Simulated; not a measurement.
# Screening in PbI2 (P6_3mc), part 2 of 2

How strongly does PbI2 (P6_3mc) screen? Routes: perturbation theory, a sum over states and the RPA step of G0W0.

Linear response on LDA, plane waves, PAW. Known limits of the many-body steps: not at the basis limit; no spin-orbit coupling.

So far. Step 2 (Response to a homogeneous field): One over ε∞ averages 0.16, under the quarter of exact exchange in PBE0, which by this rule of thumb may open the gap too far. Step 3 (Independent-particle spectrum): The sum gives ε∞ = 7.71 and 7.36 without local fields.

### 3. Independent-particle spectrum (continued)

Level of this step: independent-particle optics on LDA, plane waves, PAW.

The loss function has structure finer than the step of the table below, so its rows give means over 1 eV, whole bins alone (the curve runs from 0 to 25 eV). Peaks (eV: height): xx=yy 6.0: 0.592, 14.1: 1.89, 16.2: 2.10, 20.4: 3.36; zz 6.5: 1.50, 15.9: 2.18, 20.4: 3.03.

Independent particles, no local fields, Gaussian width 0.2 eV. Table of loss function by photon energy; means over each step:

```
photon energy (eV)   xx=yy       zz
                 1       0        0
                 2  3.2e-4  0.00206
                 3  0.0169   0.0169
                 4  0.0535   0.0478
                 5   0.108   0.0791
                 6   0.402    0.406
                 7   0.286    0.376
                 8   0.263    0.189
                 9   0.363    0.276
                10   0.433    0.357
                11   0.428    0.447
                12   0.610    0.569
                13    1.25     1.29
                14    1.78     1.71
                15    1.35     1.71
                16    1.87     2.03
                17    1.70     1.43
                18   0.849    0.746
                19   0.635    0.725
                20    1.71     1.66
                21    1.07    0.976
                22   0.426    0.428
                23   0.281    0.333
                24   0.285    0.301
```

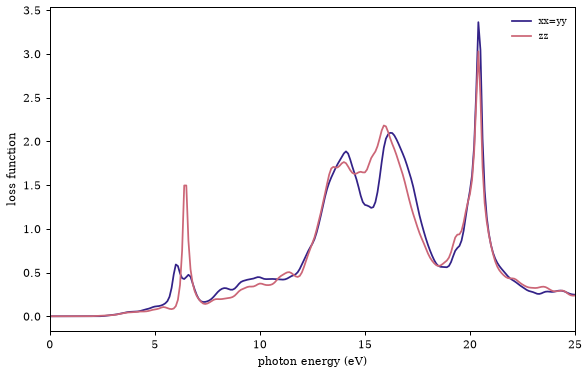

Loss function against photon energy.

### 4. RPA screening from the G0W0 run

G0W0 replaces the xc potential by the self-energy, built once from these orbitals. Only a window of levels is corrected, while the sums run over the empty bands that the input names.

This step: G0W0 on LDA, plane waves, PAW.

Contents of input.yaml:

```yaml
crystal:
  lattice:
    - [4.557, 0.0, 0.0]
    - [-2.2785, 3.946477765, 0.0]
    - [0.0, 0.0, 13.958]
  atoms:
    - { symbol: Pb, position: [0.3333333333, 0.6666666667, 0.0] }
    - { symbol: Pb, position: [0.6666666667, 0.3333333333, 0.5] }
    - { symbol: I, position: [0.3333333333, 0.6666666667, 0.367] }
    - { symbol: I, position: [0.6666666667, 0.3333333333, 0.867] }
    - { symbol: I, position: [0.0, 0.0, 0.633] }
    - { symbol: I, position: [0.0, 0.0, 0.133] }
kpoints:
  mp_grid: { grid: [6, 6, 2] }
hamiltonian:
  xc: lda
scf:
  occupations: { method: fixed }
gw:
  n_empty_bands: 1263
  ecut_chi: 170.0
  qp_bands: [v2, c2]
  qp_kpoints: band_edges
  screening: { model: contour_deformation }
```

Run with:

```
> dft run input.yaml --threads 3 --pin off --max-ram 64512MiB --backend cuda --events-out ev --progress --plain --runs-dir out --devices 1 --max-vram 24GiB  # rebuilt from the run's record
```

Numbers of over 12 decimals in the logs are rounded to 6 here.

What it wrote:

```text
GPUs: using 1 of 1 available (devices: 1).
[...]
GPU FFT provider: cuFFT
GPU libraries: cuBLAS 13.8.2, cuFFT 12.4.0, cuSOLVER 12.3.4
Crystal: 6 atoms, lattice volume = 251.022 Å³
Basis set: ecut = 420 eV, 4937 PW (Γ)
Bands: 58, of which v1, the nominal top of the filled ones, is band 48 counted from 1 (47 counted from 0)
Symmetry: 12 space group operations
[...]
k-points: 14 of 72
[...]
1    50      7.0138    -7.6404    -3.5365   -11.6002  0.7929     7.4393     7.4369  root
[...]
13    47      4.4486   -16.8651     1.1917   -14.9900  0.7568     3.7562     3.7652  root
    13    48      4.4486   -16.8651     1.1917   -14.9900  0.7568     3.7562     3.7652  root
    13    49      8.4663    -8.7450    -3.7678   -12.9686  0.7752     8.9257     8.9221  root
    13    50      8.4663    -8.7450    -3.7678   -12.9686  0.7752     8.9257     8.9221  root
[key lines of the parts left out:]
SCF converged after 7 iterations
Free energy (F): -52631.606971 eV
Fermi energy:    4.856360 eV
```

Elapsed: 2.4 min, on 1 × NVIDIA H100 80GB HBM3 (shared by 3 runs) with 3 threads of AMD EPYC 7R13 (Zen 3), shared host; peak memory 6.9 GiB.

This step gave:

| Quantity | Value |
| --- | --- |
| bands summed | 1311 |
| RPA ε∞ on this mesh (eigenvalues) | 4.907, 6.608, 6.608 |
| plane waves in the screening matrix | 1265 |
| G0W0 gap on the mesh | 3.128 eV |
| k of the valence top | 0, 0, 0 |
| k of the conduction bottom | 0, 0, 0 |
| starting gap on the mesh | 2.031 eV |
| least direct G0W0 gap on the computed points | 3.128 eV |

The gap on the mesh goes from 2.03 eV to 3.13 eV, a correction of +1.10 eV. Between the two edge states, bare exchange in place of the xc potential would open the gap by 5.59 eV, and correlation takes back 4.50 eV.

Mean over the mesh in bins of 0.25 1/Å. Static inverse dielectric function, diagonal against length of q+G:

```
length of q+G (Å⁻¹)  static inverse dielectric function, diagonal
               0.31                                         0.201
               0.76                                         0.325
               1.00                                         0.401
               1.50                                         0.562
               1.76                                         0.634
               2.26                                         0.745
               2.51                                         0.785
               3.00                                         0.847
               3.25                                         0.872
               3.75                                         0.913
               4.00                                         0.928
               4.50                                         0.950
               4.75                                         0.959
               5.25                                         0.971
               5.50                                         0.976
               6.00                                         0.984
               6.25                                         0.987
               6.65                                         0.990
```

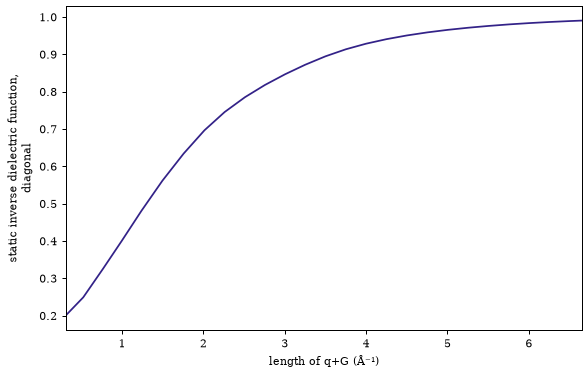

Static inverse dielectric function, diagonal, plotted against length of q+G.

### 5. The values together

Times are wall times on 1 × NVIDIA H100 80GB HBM3 (shared by 3 runs) with 3 threads of AMD EPYC 7R13 (Zen 3), shared host, good to a factor of about two.

```
                                          method                           mesh  ε∞, low  middle  high  mean     time
perturbation theory (local fields and xc kernel)  6×6×2 (response on 72 points)     5.19    6.91  6.91  6.33     43 s
               sum over states (no local fields)                          6×6×2     7.36    7.71  7.71  7.59     59 s
           RPA with local fields, on the GW mesh                          6×6×2     4.91    6.61  6.61  6.04  2.4 min
```

### 6. Outcome

| Property | Result |
| --- | --- |
| perturbation theory (local fields and xc kernel) | 5.19, 6.91, 6.91 |
| sum over states (no local fields) | 7.36, 7.71, 7.71 |
| RPA with local fields, on the GW mesh | 4.91, 6.61, 6.61 |

Mean Born effective charge: Pb1 3.31, I3 -1.64, I5 -1.67 e. The most distinct maxima of the ε₂ (xx=yy) lie at 3.6 and 7.5 eV, the highest at 3.6 eV. The most distinct maxima of the loss function (xx=yy) lie at 6.0, 14.1, 16.2 and 20.4 eV, the highest at 20.4 eV. The sum without local fields gives 7.59 in the mean against 6.33 by perturbation theory; local fields lower ε∞ and the xc kernel gives part of it back, though the sum also carries the error of its own mesh. The RPA values on the 6×6×2 mesh average 0.95 times those of perturbation theory (means 6.04 and 6.33, which can hide unlike anisotropies). Without the xc kernel RPA should lie a little lower, as the mean does. Ions are clamped, so the lattice part of the static constant is not in these numbers.

[Paths, hosts, dates, memory and timing lines, banners, echoed tables and standing remarks are left out of the program output.]

[Logs are printed without paths, hosts, clocks, repeated set-up lines and the standing remarks that a program may print on its own settings, such as how far it seeks lower states.]

[Runs of the session that timed out or met a known fault of the program may be left out.]

[Cells called generated may have been cut or substituted from an entry of the Crystallography Open Database or the Materials Project.]

[Hosts, paths, dates, database ids (printed as entryN), source tags and the programs' standing remarks are cut or masked in the printed files.]
